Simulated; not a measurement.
Single-point calculation, with input and output: NiSi

The run: single-point calculation of NiSi (Pmmn, 4 atoms in the cell). Method and program: DFT PBEsol, scalar-relativistic, plane waves, PAW, no spin polarisation.

The structure derives from an entry of the Crystallography Open Database. It belongs to a series of runs on one base structure; here: functional: PBEsol. Figures and captions count atoms from 1; the log counts them from 0 in places.

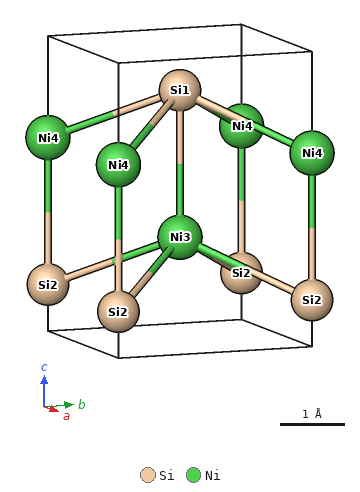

*The input geometry (ball-and-stick view of the cell of the calculation, seen slightly off an axis; atoms are numbered from 1 in the order of the input). An atom can appear more than once, as a periodic image.*

### Summary

```json
{"quantity": "outcome", "value": "converged"}
{"quantity": "space group (tolerance 0.01 Å)", "value": "Pmmn (59)"}
{"quantity": "electrons treated", "value": "44"}
{"quantity": "free energy", "value": "−12855.0936 eV"}
{"quantity": "Fermi energy", "value": "15.600 eV"}
{"quantity": "gap on the k-point mesh", "value": "none (metallic)"}
{"quantity": "pressure", "value": "−5.12 GPa"}
{"quantity": "largest force (length of the vector)", "value": "0.115 eV/Å"}
{"quantity": "hardware", "value": "1 thread of Arm Neoverse V1, 24 GiB of memory available, shared host"}
{"quantity": "wall time", "value": "23 s"}
{"quantity": "peak memory", "value": "0.55 GiB"}
```

The run has no spin polarisation, so a magnetic state may lie lower. The cell is under a tension of 5.1 GPa at this level, so it is not at its equilibrium volume.

### The input
```yaml
crystal:
  lattice:
    - [3.02662, 0.0, 0.0]
    - [0.0, 3.2735, 0.0]
    - [0.0, 0.0, 4.69776]
  atoms:
    - { symbol: Si, position: [0.5, 0.5, 0.8423] }
    - { symbol: Si, position: [0.0, 0.0, 0.1577] }
    - { symbol: Ni, position: [0.5, 0.5, 0.34422] }
    - { symbol: Ni, position: [0.0, 0.0, 0.65578] }
basis:
  ecutwfc: 420
kpoints:
  mp_grid: { grid: [14, 12, 10] }
hamiltonian:
  xc: pbesol
scf:
  occupations: { method: gaussian, width: 0.1 }
output:
  forces: true
  stress: true
  eigenvalues: true
```

Launched with:
```bash
dft run input.yaml --threads 1 --pin off --max-ram 2560MiB --backend cpu --events-out ev --progress --plain --runs-dir out
```

### The program's output
```
Engine: dft, aarch64-unknown-linux-gnu
Pseudopotentials: kind: paw
Pseudopotential: Si, paw, valence charge 4, recommended cutoff 420 eV (normal), Si.paw
Pseudopotential: Ni, paw, valence charge 18, recommended cutoff 420 eV (normal), Ni.paw
Functional definition: PBEsol
  exchange = pbesol_x
  correlation = pbesol_c
Crystal: 4 atoms, lattice volume = 46.544 Å³
Basis set: ecut = 420 eV, 915 PW (Γ), exchange–correlation on 48×48×64 points (8 copies of the dense FFT grid, shifted against one another)
Bands: 27, of which v1, the nominal top of the filled ones, is band 22 counted from 1 (21 counted from 0)
Symmetry: 8 space group operations
Space group: Pmmn (ITA 59), of the structure as read, at distance tolerance 3.6e-5 Å
k-points: 336 of 1680
Non-local potential: Si, projectors of the file, l = 0: 2, l = 1: 2, l = 2: 2
Non-local potential: Ni, projectors of the file, l = 0: 3, l = 1: 2, l = 2: 3, l = 3: 1
PAW form: soft (Blöchl's): semilocal exchange-correlation on the pseudo side does not see the compensation charge
PAW frozen core: Si, regenerated for the run's functional, and the local potential with it (the file was generated under x = pbe(κ = 0.804, μ = 0.2195149727645171), c = pbe(β = 0.06672455060314922))
PAW frozen core: Ni, regenerated for the run's functional, and the local potential with it (the file was generated under x = pbe(κ = 0.804, μ = 0.2195149727645171), c = pbe(β = 0.06672455060314922))
PAW one-centre angular grid: Si, 110 points (default); XC on 64 Gauss nodes
PAW one-centre angular grid: Ni, 590 points (default); XC on 64 Gauss nodes
Initial density: superposition of atomic densities (neutral atoms: chi_scale 0, normalization atom), corrected by the library's trained network
Initial wavefunctions: pseudopotential atomic-orbital guess
Functional: x = pbesol(κ = 0.804, μ = 0.12345679012345678), c = pbesol(β = 0.046)
SCF iter   1: F=—  HF=-12855.105305 eV  |F-HF|=—  |Δ(HF+E_count)|=         —  Δρ=1.61e-2  dr2=6.31e-2  ethr=1.77e-3  ⟨swp⟩=5.2  Hψ=38086  notcnv=0
preconditioner: auto → Kerker (q_TF=auto, 2.703 Å⁻¹)  [metal: Δε(μ)=0.009 eV  Ē_g=7.385 eV  σ=0.100 eV  W_gap=0.05  n_scr=16 (ndim 8)  ℏωp=28.8 eV  f_vac=0.000  D(μ)=1.27/eV (n_scr^D=6)]
SCF iter   2: F=—  HF=-12855.094815 eV  |F-HF|=—  |Δ(HF+E_count)|=   1.05e-2  Δρ=3.75e-3  dr2=4.49e-3  ethr=1.43e-4  ⟨swp⟩=2.9  Hψ=19554  notcnv=0  defer=179
SCF iter   3: F=—  HF=-12855.093895 eV  |F-HF|=—  |Δ(HF+E_count)|=   9.20e-4  Δρ=1.28e-3  dr2=9.21e-4  ethr=1.02e-5  ⟨swp⟩=1.1  Hψ=8988  notcnv=0  defer=180
SCF iter   4: F=—  HF=-12855.093619 eV  |F-HF|=—  |Δ(HF+E_count)|=   2.76e-4  Δρ=3.77e-4  dr2=8.40e-5  ethr=2.09e-6  ⟨swp⟩=2.1  Hψ=12572  notcnv=0  defer=180
SCF iter   5: F=—  HF=-12855.093622 eV  |F-HF|=—  |Δ(HF+E_count)|=   3.15e-6  Δρ=7.22e-5  dr2=4.72e-6  ethr=1.91e-7  ⟨swp⟩=2.4  Hψ=13897  notcnv=0  defer=180
SCF iter   6: F=—  HF=-12855.093622 eV  |F-HF|=—  |Δ(HF+E_count)|=   4.91e-7  Δρ=2.09e-5  dr2=1.89e-7  ethr=1.07e-8  ⟨swp⟩=2.2  Hψ=13388  notcnv=0  defer=180
SCF iter   7: F=-12855.093622 eV  HF=-12855.093622 eV  |F-HF|=5.28e-9  |Δ(HF+E_count)|=  3.22e-10  Δρ=6.74e-6  dr2=1.81e-8  ethr=2.27e-10  ⟨swp⟩=7.2  Hψ=38282  notcnv=0
SCF 1 converged in 7 iterations: F = -12855.093622 eV  dr2 = 1.81e-8
  greatest PAW one-centre occupation: 1.001 electrons in one spin orbital (limit 2), on the Ni atom at site 3 (counted from 0), in its partial waves of l = 1
SCF converged after 7 iterations
Free energy (F): -12855.093622 eV
Harris-Foulkes:  -12855.093622 eV  (|F-HF|=5.28e-9)
Internal energy: -12855.087660 eV  (E = F + TS)
E sigma→0 (E₀):  -12855.090641 eV
Entropy (-TS):   -0.005962 eV (-1.490 meV/atom)
Fermi energy:    15.599875 eV
--- Per-component energies (eV) ---
  E_band       = -614.501850
  E_kinetic    = 657.435135
  E_local      = -8953.593400  (includes V_loc(G=0)·N_el)
  E_nonlocal   = 1323.558949
  E_hartree    = 3866.723222
  E_xc         = -283.327361
  E_vxc        = -318.968686  (∫ρ·V_xc dr)
  E_paw        = -4189.805453  (= ΣΔE_a)
  E_vpaw       = -1056.374556  (= ΣTr[D̂ρ^β])
  E_aug_tail   = 0.001102  (compensation charges beyond the density's cutoff)
  E_ewald      = -5276.537552
  E_core_change = 0.457699  (= ΣΔE_core)
  E_smearing   = -0.005962  (= −TS)
  E_closure    = 0.000000  (closes the sum)
  Σ components = -12855.093622   (vs F -12855.093622, Δ=0.00e0)
--- Forces (eV/Å), atoms counted from 1 ---
  atom   1  Si    -0.00000000    -0.00000000    -0.01241469
  atom   2  Si     0.00000000     0.00000000     0.01241469
  atom   3  Ni     0.00000000     0.00000000    -0.11540384
  atom   4  Ni    -0.00000000    -0.00000000     0.11540384
  max |Σ_I F_I| component: 0.00e0 eV/Å
--- Stress (GPa, compression-positive) ---
       -4.691254       0.000000       0.000000
        0.000000      -5.292546       0.000000
        0.000000       0.000000      -5.390515
  P = ⅓ Tr σ = -5.1248 GPa (-51.248 kbar)
--- Band table (eV; the first three rows and the last of 336) ---
  k-point 0: bands = ["-88.0302", "-88.0214", "-48.7020", "-48.6758", "-48.5755", "-48.5398", "-48.5023", "-48.4732", "1.7612", "7.4991", "9.1076", "11.4611", "12.0685", "12.6220", "12.7581", "12.8954", "13.0241", "13.0291", "13.2919", "13.6467", "13.6651", "14.5132", "16.3486", "18.5477", "20.6820", "20.9427", "22.3787"]
  k-point 1: bands = ["-88.0302", "-88.0214", "-48.7020", "-48.6759", "-48.5755", "-48.5398", "-48.5023", "-48.4732", "1.8161", "7.1302", "9.3502", "11.4819", "12.0507", "12.6229", "12.7621", "12.9432", "12.9606", "13.0113", "13.2532", "13.6423", "13.8615", "14.6791", "16.4670", "18.5072", "20.5778", "20.6636", "22.0886"]
  k-point 2: bands = ["-88.0302", "-88.0214", "-48.7019", "-48.6761", "-48.5754", "-48.5398", "-48.5023", "-48.4732", "1.9739", "6.4172", "9.7267", "11.5373", "12.0017", "12.6261", "12.7727", "12.8395", "12.9383", "12.9914", "13.1585", "13.6306", "14.5297", "15.1019", "16.7966", "18.4015", "19.8053", "20.6174", "21.4232"]
  k-point 335: bands = ["-88.0250", "-88.0250", "-48.6878", "-48.6878", "-48.5675", "-48.5675", "-48.4932", "-48.4932", "8.2958", "8.2958", "8.9505", "8.9505", "10.7074", "10.7074", "11.9647", "11.9647", "12.8675", "12.8675", "13.6125", "13.6125", "14.0398", "14.0398", "15.2460", "15.2460", "16.5428", "16.5428", "23.8024"]
```

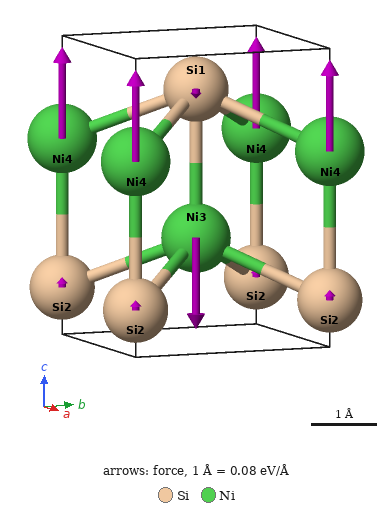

*Forces on the atoms as pink arrows (ball-and-stick view of the cell of the calculation, seen slightly off an axis; atoms are numbered from 1 in the order of the input).*

The largest act on Ni3, Ni4 (0.12 eV/Å). The geometry is not a stationary point of this energy.
